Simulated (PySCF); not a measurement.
# Si2H6O: core binding energies at several levels of theory

How much do the core binding energies of Si2H6O (`[SiH3]O[SiH3]`) depend on the level of theory, and what does each level cost?

Programs: PySCF 2.14.0, with density-fitted response routines of our own. Each step states its level of theory. These are calculated values for one molecule in the gas phase, unless marked as measured. Atoms count from 0, in the outputs and in this text.

**What was measured.**

Motozaki, Otsuka, Endo, Chong, Polym. J. 2004, 36, 600 reports, for the gas: Si2p binding energy of Si0 107.81 eV.

The results are compared with them further down.

## 1. Starting geometry

9 atoms, charge 0, multiplicity 1; geometry from: GFN2-xTB. The atoms were then displaced at random by about 0.01 Å, so the start is not that level's minimum.

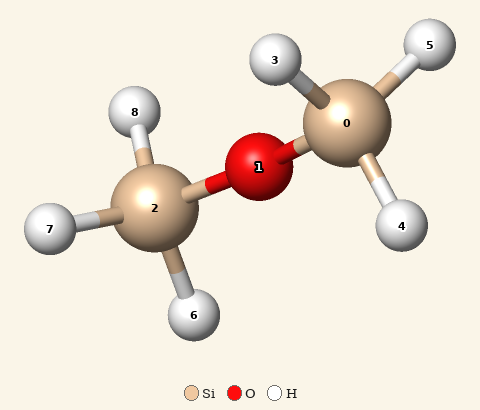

The starting geometry (silicon light orange, oxygen red, hydrogen white), atoms numbered.

## 2. Relaxing the molecule at PBE0-D3(BJ)/def2-SVP

The job: settings as JSON, then the geometry in Å.

```
{"job": {"xc": "PBE0", "basis": "def2-SVP", "d3": "d3bj", "grid": 1, "shake": 0.01, "kind": "geom"}, "charge": 0, "multiplicity": 1}
Si    -1.572150    -0.242940     0.084160
O      0.014720    -0.109580     0.088650
Si     1.577120     0.207280    -0.086500
H     -2.088640     1.025790    -0.487530
H     -1.927180    -1.380320    -0.761350
H     -1.992810    -0.395080     1.471880
H      2.266110    -1.091480    -0.191940
H      1.774610     1.023450    -1.290290
H      2.006040     0.945730     1.139190
```

The run is started by

```sh
$ OMP_NUM_THREADS=1 python probes_run.py task.json out
```

One launch serves the whole session: the jobs run in the order shown.

Log:

```text
step   0  E = -657.29318121  max force = 0.021423
step   1  E = -657.30012131  max force = 0.003981
step   2  E = -657.30022267  max force = 0.001116
step   3  E = -657.30023535  max force = 0.000500
step   4  E = -657.30024419  max force = 0.000542
step   5  E = -657.30025853  max force = 0.000992
step   6  E = -657.30029784  max force = 0.001669
step   7  E = -657.30039552  max force = 0.002672
step   8  E = -657.30001058  max force = 0.008224
step   9  E = -657.30055116  max force = 0.004217
step  10  E = -657.30067873  max force = 0.002480
step  11  E = -657.30071045  max force = 0.001621
step  12  E = -657.30075075  max force = 0.000642
step  13  E = -657.30075834  max force = 0.000158
optimisation converged
```

Wall time 22 s (1 thread of Arm Neoverse V2, shared host); peak memory 0.34 GiB.

Step by step: (the energy doesn't fall at every step)

| step | energy from step 0 (eV) | largest force component (eV/Å) |
| --- | --- | --- |
| 0 | 0.0000 | 1.1016 |
| 1 | -0.1888 | 0.2047 |
| 2 | -0.1916 | 0.0574 |
| 3 | -0.1920 | 0.0257 |
| 4 | -0.1922 | 0.0279 |
| 5 | -0.1926 | 0.0510 |
| 6 | -0.1937 | 0.0858 |
| 7 | -0.1963 | 0.1374 |
| 8 | -0.1858 | 0.4229 |
| 9 | -0.2005 | 0.2168 |
| 10 | -0.2040 | 0.1275 |
| 11 | -0.2049 | 0.0834 |
| 12 | -0.2060 | 0.0330 |
| 13 | -0.2062 | 0.0081 |

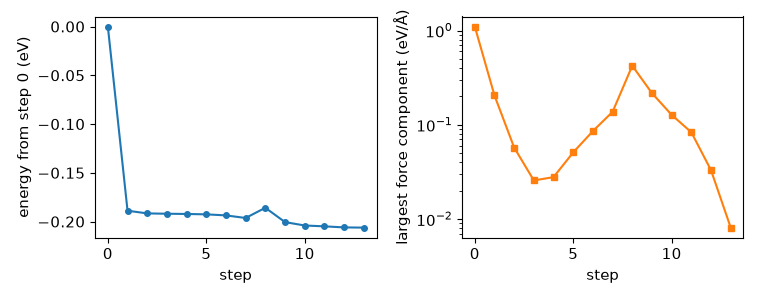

Energy and force, step by step.

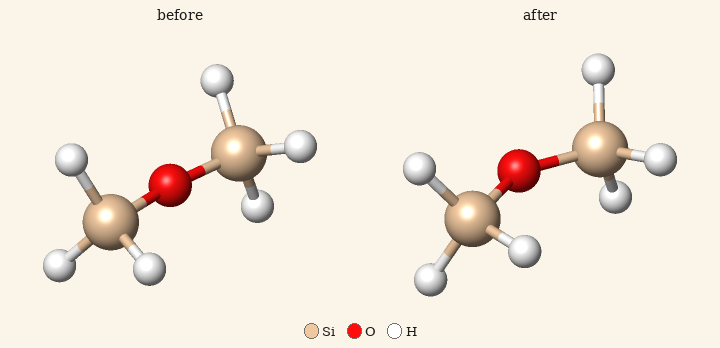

Before and after, at one scale.

Distances of close pairs at the start and the end, largest changes first:

| bond | before (Å) | after (Å) | change (Å) |
| --- | --- | --- | --- |
| Si0–O1 | 1.592 | 1.656 | +0.063 |
| O1–Si2 | 1.604 | 1.655 | +0.051 |
| Si0–H5 | 1.458 | 1.490 | +0.032 |
| Si0–H4 | 1.461 | 1.493 | +0.032 |
| Si2–H7 | 1.468 | 1.496 | +0.028 |
| Si2–H6 | 1.474 | 1.492 | +0.018 |
| Si0–H3 | 1.484 | 1.495 | +0.011 |
| Si2–H8 | 1.494 | 1.491 | -0.003 |

The final coordinates are the input of the step that follows.

| at the end point | value |
| --- | --- |
| point group (found at 0.08 Å tolerance) | C1 |
| rotational constants (GHz, main isotopes) | 34.976, 2.904, 2.862 |
| dipole moment (D) | 0.42 |

## 3. Core holes by ΔSCF: SCAN, X2C

The job: settings as JSON, then the geometry in Å.

```
{"job": {"kind": "xps"}, "charge": 0, "multiplicity": 1}
Si    -1.560832    -0.243406     0.123709
O      0.068208    -0.256927     0.419260
Si     1.584497     0.197443    -0.064230
H     -1.923815     0.942309    -0.712150
H     -1.962287    -1.486709    -0.598992
H     -2.286000    -0.174992     1.424028
H      2.336149    -0.997167    -0.548318
H      1.495503     1.201383    -1.169217
H      2.306330     0.800945     1.092242
```

Method: delta-SCF UKS SCAN, pcX-2 on the ionised atom, pcseg-1 elsewhere, spin-free X2C.

Log:

```text
ground state, core basis on atom 0 (Si), 122 functions
  cycle   1  E = -658.97201666  |g| = 7.17e-01
  cycle   2  E = -658.59872886  |g| = 1.54e+00
  cycle   3  E = -659.06569080  |g| = 8.25e-02
  cycle   4  E = -659.06735837  |g| = 2.51e-02
  cycle   5  E = -659.06752353  |g| = 3.35e-03
  cycle   6  E = -659.06752924  |g| = 9.26e-04
  cycle   7  E = -659.06752725  |g| = 2.18e-04
  E(ground) = -659.09213822 Eh
hole in Si 1s of atom 0
  cycle   1  E = -590.11603954  |g| = 4.35e+00
  cycle   2  E = -589.61056788  |g| = 2.31e+00
  cycle   3  E = -590.64596728  |g| = 8.80e-01
  cycle   4  E = -591.14704244  |g| = 1.74e-01
  cycle   5  E = -591.15557455  |g| = 1.20e-01
  cycle   6  E = -591.16000298  |g| = 6.05e-02
  cycle   7  E = -591.16144722  |g| = 7.45e-03
  cycle   8  E = -591.16147754  |g| = 1.24e-03
  cycle   9  E = -591.16147773  |g| = 3.90e-04
  E(ion) = -591.19369131 Eh   <S^2> = 0.7522   hole on atom = 1.000   binding energy = 1847.611 eV
hole in Si 2p of atom 0
  cycle   1  E = -654.77745642  |g| = 1.23e+00
  cycle   2  E = -654.73046164  |g| = 1.02e+00
  cycle   3  E = -655.05779442  |g| = 2.64e-01
  cycle   4  E = -655.08072128  |g| = 1.60e-01
  cycle   5  E = -655.08984388  |g| = 3.86e-02
  cycle   6  E = -655.09056910  |g| = 4.60e-03
  cycle   7  E = -655.09057951  |g| = 1.60e-03
  cycle   8  E = -655.09058007  |g| = 1.89e-04
  E(ion) = -655.12553044 Eh   <S^2> = 0.7513   hole on atom = 1.003   binding energy = 107.937 eV
  2p3/2 = 107.688 eV   2p1/2 = 108.313 eV
ground state, core basis on atom 1 (O), 111 functions
  cycle   1  E = -659.00347732  |g| = 1.11e-01
  cycle   2  E = -659.00128353  |g| = 1.29e-01
  cycle   3  E = -659.00384095  |g| = 5.21e-02
  cycle   4  E = -659.00429396  |g| = 4.47e-03
  cycle   5  E = -659.00430469  |g| = 3.93e-04
  E(ground) = -659.06697127 Eh
hole in O 1s of atom 1
  cycle   1  E = -638.40250721  |g| = 2.23e+00
  cycle   2  E = -637.98134406  |g| = 2.18e+00
  cycle   3  E = -639.19152931  |g| = 3.70e-01
  cycle   4  E = -639.23024059  |g| = 6.42e-02
  cycle   5  E = -639.23197794  |g| = 1.36e-02
  cycle   6  E = -639.23209337  |g| = 2.98e-03
  cycle   7  E = -639.23209921  |g| = 9.92e-04
  cycle   8  E = -639.23210165  |g| = 1.65e-04
  E(ion) = -639.29419416 Eh   <S^2> = 0.7619   hole on atom = 1.000   binding energy = 538.045 eV
```

It took 6.7 s on 1 thread of Arm Neoverse V2, shared host; peak memory 0.36 GiB.

The holes in one table. −ε is the ground-state orbital energy:

| hole | stands for | environment | ΔSCF (eV; 2p as the shell's mean) | −ε (eV) | ⟨S²⟩ | measured (eV) |
| --- | --- | --- | --- | --- | --- | --- |
| Si1s on Si0 | Si0, Si2 | silicon bonded to O, 3 H | 1847.61 | 1794.1 | 0.752 | – |
| Si2p on Si0 | Si0, Si2 | silicon bonded to O, 3 H | 107.90 | 96.8 | 0.751 | 107.81 |
| O1s on O1 | O1 | oxygen bonded to 2 Si | 538.04 | 516.6 | 0.762 | – |

Measured: gas; Motozaki, Otsuka, Endo, Chong, Polym. J. 2004, 36, 600.

Each hole run stands for the others of its class of like atoms.

With the spin-orbit splitting: Si0 2p3/2 107.69, 2p1/2 108.31 eV. The table gives each 2p level as the mean over the whole 2p shell (two parts 2p3/2, one part 2p1/2), which differs a little from the single hole in the log.

## 4. Core holes by ΔSCF: r2SCAN, X2C

Same as in step 3 but for these lines:

```diff
@@ -1,2 +1,2 @@
-{"job": {"kind": "xps"}, "charge": 0, "multiplicity": 1}
+{"job": {"kind": "xps", "xc": "r2SCAN"}, "charge": 0, "multiplicity": 1}
 Si    -1.560832    -0.243406     0.123709
```

With the program's defaults for keys left out, this is: delta-SCF UKS r2SCAN, pcX-2 on the ionised atom, pcseg-1 elsewhere, spin-free X2C.

Log:

```text
ground state, core basis on atom 0 (Si), 122 functions
  cycle   1  E = -658.88120936  |g| = 7.21e-01
  cycle   2  E = -658.50617872  |g| = 1.53e+00
  cycle   3  E = -658.97417428  |g| = 7.97e-02
  cycle   4  E = -658.97579542  |g| = 2.47e-02
  cycle   5  E = -658.97596572  |g| = 2.70e-03
  cycle   6  E = -658.97597047  |g| = 4.56e-04
  E(ground) = -658.97727515 Eh
hole in Si 1s of atom 0
  cycle   1  E = -590.03023740  |g| = 4.35e+00
  cycle   2  E = -589.74782725  |g| = 2.23e+00
  cycle   3  E = -590.67030753  |g| = 8.04e-01
  cycle   4  E = -591.06858535  |g| = 1.85e-01
  cycle   5  E = -591.08538710  |g| = 5.58e-02
  cycle   6  E = -591.08641574  |g| = 3.87e-02
  cycle   7  E = -591.08700028  |g| = 6.14e-03
  cycle   8  E = -591.08701658  |g| = 9.10e-04
  cycle   9  E = -591.08701697  |g| = 2.65e-04
  E(ion) = -591.08918145 Eh   <S^2> = 0.7523   hole on atom = 1.000   binding energy = 1847.329 eV
hole in Si 2p of atom 0
  cycle   1  E = -654.69104396  |g| = 1.22e+00
  cycle   2  E = -654.67023484  |g| = 9.99e-01
  cycle   3  E = -654.97729502  |g| = 2.53e-01
  cycle   4  E = -654.99763741  |g| = 1.58e-01
  cycle   5  E = -655.00666421  |g| = 3.73e-02
  cycle   6  E = -655.00735924  |g| = 3.47e-03
  cycle   7  E = -655.00736779  |g| = 8.43e-04
  cycle   8  E = -655.00736762  |g| = 1.74e-04
  E(ion) = -655.00896313 Eh   <S^2> = 0.7520   hole on atom = 1.002   binding energy = 107.983 eV
  2p3/2 = 107.733 eV   2p1/2 = 108.355 eV
ground state, core basis on atom 1 (O), 111 functions
  cycle   1  E = -658.93810804  |g| = 1.05e-01
  cycle   2  E = -658.93742130  |g| = 7.41e-02
  cycle   3  E = -658.93762346  |g| = 6.84e-02
  cycle   4  E = -658.93843885  |g| = 3.68e-03
  cycle   5  E = -658.93844083  |g| = 2.56e-04
  E(ground) = -658.94226288 Eh
hole in O 1s of atom 1
  cycle   1  E = -638.34302975  |g| = 2.23e+00
  cycle   2  E = -637.89383908  |g| = 2.20e+00
  cycle   3  E = -639.13182219  |g| = 3.38e-01
  cycle   4  E = -639.16661825  |g| = 7.08e-02
  cycle   5  E = -639.16872835  |g| = 9.49e-03
  cycle   6  E = -639.16878686  |g| = 2.48e-03
  cycle   7  E = -639.16879168  |g| = 4.66e-04
  E(ion) = -639.17265276 Eh   <S^2> = 0.7593   hole on atom = 1.000   binding energy = 537.958 eV
```

It took 7.1 s on 1 thread of Arm Neoverse V2, shared host; peak memory 0.37 GiB.

Binding energies by hole, beside the orbital energy of the ground state; the difference holds orbital relaxation and, for a density functional, its self-interaction error:

| hole | stands for | environment | ΔSCF (eV; 2p as the shell's mean) | −ε (eV) | ⟨S²⟩ | measured (eV) |
| --- | --- | --- | --- | --- | --- | --- |
| Si1s on Si0 | Si0, Si2 | silicon bonded to O, 3 H | 1847.33 | 1795.7 | 0.752 | – |
| Si2p on Si0 | Si0, Si2 | silicon bonded to O, 3 H | 107.94 | 96.9 | 0.752 | 107.81 |
| O1s on O1 | O1 | oxygen bonded to 2 Si | 537.96 | 516.1 | 0.759 | – |

Measured: gas; Motozaki, Otsuka, Endo, Chong, Polym. J. 2004, 36, 600.

Each hole run stands for the others of its class of like atoms.

With the spin-orbit splitting: Si0 2p3/2 107.73, 2p1/2 108.36 eV. The table gives each 2p level as the mean over the whole 2p shell (two parts 2p3/2, one part 2p1/2), which differs a little from the single hole in the log.

## 5. X-ray photoelectron lines: B3LYP, X2C

Same as in step 4 but for these lines:

```diff
@@ -1,2 +1,2 @@
-{"job": {"kind": "xps", "xc": "r2SCAN"}, "charge": 0, "multiplicity": 1}
+{"job": {"kind": "xps", "xc": "B3LYP"}, "charge": 0, "multiplicity": 1}
 Si    -1.560832    -0.243406     0.123709
```

Method: delta-SCF UKS B3LYP, pcX-2 on the ionised atom, pcseg-1 elsewhere, spin-free X2C.

Log:

```text
ground state, core basis on atom 0 (Si), 122 functions
  cycle   1  E = -659.03402255  |g| = 7.24e-01
  cycle   2  E = -658.75892022  |g| = 1.38e+00
  cycle   3  E = -659.12898875  |g| = 5.94e-02
  cycle   4  E = -659.12984179  |g| = 1.85e-02
  cycle   5  E = -659.12992095  |g| = 1.62e-03
  cycle   6  E = -659.12992298  |g| = 2.70e-04
  E(ground) = -659.13003507 Eh
hole in Si 1s of atom 0
  cycle   1  E = -590.21723266  |g| = 4.38e+00
  cycle   2  E = -590.63788390  |g| = 1.95e+00
  cycle   3  E = -591.14079093  |g| = 5.63e-01
  cycle   4  E = -591.23552590  |g| = 3.38e-01
  cycle   5  E = -591.27626289  |g| = 9.16e-02
  cycle   6  E = -591.28006366  |g| = 6.19e-03
  cycle   7  E = -591.28008030  |g| = 1.53e-03
  cycle   8  E = -591.28008209  |g| = 2.03e-04
  E(ion) = -591.28021474 Eh   <S^2> = 0.7517   hole on atom = 1.000   binding energy = 1846.288 eV
hole in Si 2p of atom 0
  cycle   1  E = -654.84850218  |g| = 1.22e+00
  cycle   2  E = -654.91773322  |g| = 9.14e-01
  cycle   3  E = -655.14779672  |g| = 1.97e-01
  cycle   4  E = -655.15887423  |g| = 1.18e-01
  cycle   5  E = -655.16388850  |g| = 2.24e-02
  cycle   6  E = -655.16413573  |g| = 1.75e-03
  cycle   7  E = -655.16413760  |g| = 3.84e-04
  E(ion) = -655.16426926 Eh   <S^2> = 0.7516   hole on atom = 1.002   binding energy = 107.914 eV
  2p3/2 = 107.669 eV   2p1/2 = 108.289 eV
ground state, core basis on atom 1 (O), 111 functions
  cycle   1  E = -659.09116814  |g| = 7.19e-02
  cycle   2  E = -659.09081364  |g| = 5.92e-02
  cycle   3  E = -659.09121536  |g| = 3.71e-02
  cycle   4  E = -659.09144321  |g| = 2.65e-03
  cycle   5  E = -659.09144480  |g| = 1.94e-04
  E(ground) = -659.09131248 Eh
hole in O 1s of atom 1
  cycle   1  E = -638.50422511  |g| = 2.24e+00
  cycle   2  E = -638.18989170  |g| = 2.14e+00
  cycle   3  E = -639.30598151  |g| = 2.89e-01
  cycle   4  E = -639.32899456  |g| = 4.20e-02
  cycle   5  E = -639.32959817  |g| = 4.49e-03
  cycle   6  E = -639.32960817  |g| = 6.54e-04
  cycle   7  E = -639.32960751  |g| = 1.56e-04
  E(ion) = -639.32944890 Eh   <S^2> = 0.7566   hole on atom = 1.000   binding energy = 537.748 eV
```

Wall time 7.7 s (1 thread of Arm Neoverse V2, shared host); peak memory 0.43 GiB.

The holes in one table. −ε is the ground-state orbital energy:

| hole | stands for | environment | ΔSCF (eV; 2p as the shell's mean) | −ε (eV) | ⟨S²⟩ | measured (eV) |
| --- | --- | --- | --- | --- | --- | --- |
| Si1s on Si0 | Si0, Si2 | silicon bonded to O, 3 H | 1846.29 | 1803.6 | 0.752 | – |
| Si2p on Si0 | Si0, Si2 | silicon bonded to O, 3 H | 107.88 | 99.4 | 0.752 | 107.81 |
| O1s on O1 | O1 | oxygen bonded to 2 Si | 537.75 | 520.8 | 0.757 | – |

Measured: gas; Motozaki, Otsuka, Endo, Chong, Polym. J. 2004, 36, 600.

Each hole run stands for the others of its class of like atoms.

With the spin-orbit splitting: Si0 2p3/2 107.67, 2p1/2 108.29 eV. The table gives each 2p level as the mean over the whole 2p shell (two parts 2p3/2, one part 2p1/2), which differs a little from the single hole in the log.

## 6. Core-electron binding energies: PBE0, X2C

Same as in step 5 but for these lines:

```diff
@@ -1,2 +1,2 @@
-{"job": {"kind": "xps", "xc": "B3LYP"}, "charge": 0, "multiplicity": 1}
+{"job": {"kind": "xps", "xc": "PBE0"}, "charge": 0, "multiplicity": 1}
 Si    -1.560832    -0.243406     0.123709
```

Level: delta-SCF UKS PBE0, pcX-2 on the ionised atom, pcseg-1 elsewhere, spin-free X2C.

Log:

```text
ground state, core basis on atom 0 (Si), 122 functions
  cycle   1  E = -658.65929542  |g| = 6.57e-01
  cycle   2  E = -658.48346969  |g| = 1.15e+00
  cycle   3  E = -658.73836297  |g| = 4.53e-02
  cycle   4  E = -658.73882789  |g| = 1.35e-02
  cycle   5  E = -658.73886782  |g| = 8.36e-04
  cycle   6  E = -658.73886780  |g| = 2.03e-04
  E(ground) = -658.73899808 Eh
hole in Si 1s of atom 0
  cycle   1  E = -589.85824363  |g| = 4.38e+00
  cycle   2  E = -590.39321740  |g| = 1.82e+00
  cycle   3  E = -590.82118305  |g| = 4.85e-01
  cycle   4  E = -590.88973462  |g| = 2.85e-01
  cycle   5  E = -590.91933790  |g| = 7.00e-02
  cycle   6  E = -590.92155093  |g| = 4.74e-03
  cycle   7  E = -590.92156057  |g| = 1.10e-03
  cycle   8  E = -590.92156202  |g| = 1.99e-04
  E(ion) = -590.92171868 Eh   <S^2> = 0.7518   hole on atom = 1.000   binding energy = 1845.402 eV
hole in Si 2p of atom 0
  cycle   1  E = -654.47119571  |g| = 1.22e+00
  cycle   2  E = -654.58258676  |g| = 8.39e-01
  cycle   3  E = -654.77390592  |g| = 1.72e-01
  cycle   4  E = -654.78251050  |g| = 1.01e-01
  cycle   5  E = -654.78620804  |g| = 1.91e-02
  cycle   6  E = -654.78638295  |g| = 1.47e-03
  cycle   7  E = -654.78638413  |g| = 4.08e-04
  E(ion) = -654.78653667 Eh   <S^2> = 0.7520   hole on atom = 1.002   binding energy = 107.552 eV
  2p3/2 = 107.307 eV   2p1/2 = 107.925 eV
ground state, core basis on atom 1 (O), 111 functions
  cycle   1  E = -658.70113386  |g| = 9.31e-02
  cycle   2  E = -658.70089806  |g| = 5.09e-02
  cycle   3  E = -658.70096901  |g| = 4.83e-02
  cycle   4  E = -658.70136408  |g| = 1.93e-03
  cycle   5  E = -658.70136530  |g| = 1.12e-04
  E(ground) = -658.70130995 Eh
hole in O 1s of atom 1
  cycle   1  E = -638.12772244  |g| = 2.24e+00
  cycle   2  E = -637.92793970  |g| = 2.03e+00
  cycle   3  E = -638.93680710  |g| = 2.68e-01
  cycle   4  E = -638.95696154  |g| = 3.80e-02
  cycle   5  E = -638.95744742  |g| = 3.54e-03
  cycle   6  E = -638.95745323  |g| = 7.22e-04
  cycle   7  E = -638.95745330  |g| = 1.34e-04
  E(ion) = -638.95740105 Eh   <S^2> = 0.7578   hole on atom = 1.000   binding energy = 537.259 eV
```

Run time: 7.3 s. Hardware: 1 thread of Arm Neoverse V2, shared host; peak memory 0.43 GiB.

Binding energies by hole, beside the orbital energy of the ground state; the difference holds orbital relaxation and, for a density functional, its self-interaction error:

| hole | stands for | environment | ΔSCF (eV; 2p as the shell's mean) | −ε (eV) | ⟨S²⟩ | measured (eV) |
| --- | --- | --- | --- | --- | --- | --- |
| Si1s on Si0 | Si0, Si2 | silicon bonded to O, 3 H | 1845.40 | 1807.3 | 0.752 | – |
| Si2p on Si0 | Si0, Si2 | silicon bonded to O, 3 H | 107.51 | 100.1 | 0.752 | 107.81 |
| O1s on O1 | O1 | oxygen bonded to 2 Si | 537.26 | 523.0 | 0.758 | – |

Measured: gas; Motozaki, Otsuka, Endo, Chong, Polym. J. 2004, 36, 600.

Each hole run stands for the others of its class of like atoms.

With the spin-orbit splitting: Si0 2p3/2 107.31, 2p1/2 107.92 eV. The table gives each 2p level as the mean over the whole 2p shell (two parts 2p3/2, one part 2p1/2), which differs a little from the single hole in the log.

## 7. Core holes by ΔSCF: PBE, X2C

Same as in step 6 but for these lines:

```diff
@@ -1,2 +1,2 @@
-{"job": {"kind": "xps", "xc": "PBE0"}, "charge": 0, "multiplicity": 1}
+{"job": {"kind": "xps", "xc": "PBE"}, "charge": 0, "multiplicity": 1}
 Si    -1.560832    -0.243406     0.123709
```

Method: delta-SCF UKS PBE, pcX-2 on the ionised atom, pcseg-1 elsewhere, spin-free X2C.

Log:

```text
ground state, core basis on atom 0 (Si), 122 functions
  cycle   1  E = -658.56895834  |g| = 7.68e-01
  cycle   2  E = -657.90858283  |g| = 1.93e+00
  cycle   3  E = -658.67642201  |g| = 1.03e-01
  cycle   4  E = -658.67926470  |g| = 3.89e-02
  cycle   5  E = -658.67970353  |g| = 5.73e-03
  cycle   6  E = -658.67971385  |g| = 9.09e-04
  cycle   7  E = -658.67971321  |g| = 1.64e-04
  E(ground) = -658.67987945 Eh
hole in Si 1s of atom 0
  cycle   1  E = -589.83223246  |g| = 4.41e+00
  cycle   2  E = -588.27509638  |g| = 2.61e+00
  cycle   3  E = -586.26851231  |g| = 2.22e+00
  cycle   4  E = -590.78359138  |g| = 5.13e-01
  cycle   5  E = -590.75779810  |g| = 6.17e-01
  cycle   6  E = -590.89391744  |g| = 1.38e-01
  cycle   7  E = -590.90532931  |g| = 1.43e-02
  cycle   8  E = -590.90546162  |g| = 4.10e-03
  cycle   9  E = -590.90547199  |g| = 6.82e-04
  cycle  10  E = -590.90547299  |g| = 9.86e-05
  E(ion) = -590.90567008 Eh   <S^2> = 0.7514   hole on atom = 1.000   binding energy = 1844.230 eV
hole in Si 2p of atom 0
  cycle   1  E = -654.42060272  |g| = 1.23e+00
  cycle   2  E = -653.25752702  |g| = 1.58e+00
  cycle   3  E = -654.61378150  |g| = 4.06e-01
  cycle   4  E = -654.73707442  |g| = 6.13e-02
  cycle   5  E = -654.73811146  |g| = 4.85e-02
  cycle   6  E = -654.73902710  |g| = 2.62e-02
  cycle   7  E = -654.73929668  |g| = 3.60e-03
  cycle   8  E = -654.73930258  |g| = 7.17e-04
  cycle   9  E = -654.73930288  |g| = 1.45e-04
  E(ion) = -654.73949620 Eh   <S^2> = 0.7513   hole on atom = 1.002   binding energy = 107.223 eV
  2p3/2 = 106.966 eV   2p1/2 = 107.592 eV
ground state, core basis on atom 1 (O), 111 functions
  cycle   1  E = -658.64054739  |g| = 1.17e-01
  cycle   2  E = -658.63939371  |g| = 9.08e-02
  cycle   3  E = -658.63948715  |g| = 9.15e-02
  cycle   4  E = -658.64093916  |g| = 6.27e-03
  cycle   5  E = -658.64095151  |g| = 5.50e-04
  cycle   6  E = -658.64095358  |g| = 1.03e-04
  E(ground) = -658.64086701 Eh
hole in O 1s of atom 1
  cycle   1  E = -638.07476013  |g| = 2.26e+00
  cycle   2  E = -637.32902816  |g| = 2.44e+00
  cycle   3  E = -638.85010529  |g| = 4.05e-01
  cycle   4  E = -638.90060497  |g| = 1.09e-01
  cycle   5  E = -638.90608836  |g| = 1.49e-02
  cycle   6  E = -638.90625863  |g| = 3.34e-03
  cycle   7  E = -638.90626407  |g| = 3.29e-04
  E(ion) = -638.90615302 Eh   <S^2> = 0.7563   hole on atom = 1.000   binding energy = 537.009 eV
```

Run time: 4.8 s. Hardware: 1 thread of Arm Neoverse V2, shared host; peak memory 0.43 GiB.

Binding energies by hole, beside the orbital energy of the ground state; the difference holds orbital relaxation and, for a density functional, its self-interaction error:

| hole | stands for | environment | ΔSCF (eV; 2p as the shell's mean) | −ε (eV) | ⟨S²⟩ | measured (eV) |
| --- | --- | --- | --- | --- | --- | --- |
| Si1s on Si0 | Si0, Si2 | silicon bonded to O, 3 H | 1844.23 | 1784.1 | 0.751 | – |
| Si2p on Si0 | Si0, Si2 | silicon bonded to O, 3 H | 107.17 | 94.6 | 0.751 | 107.81 |
| O1s on O1 | O1 | oxygen bonded to 2 Si | 537.01 | 510.6 | 0.756 | – |

Measured: gas; Motozaki, Otsuka, Endo, Chong, Polym. J. 2004, 36, 600.

Each hole run stands for the others of its class of like atoms.

With the spin-orbit splitting: Si0 2p3/2 106.97, 2p1/2 107.59 eV. The table gives each 2p level as the mean over the whole 2p shell (two parts 2p3/2, one part 2p1/2), which differs a little from the single hole in the log.

(Continued in part 2 of 3.)
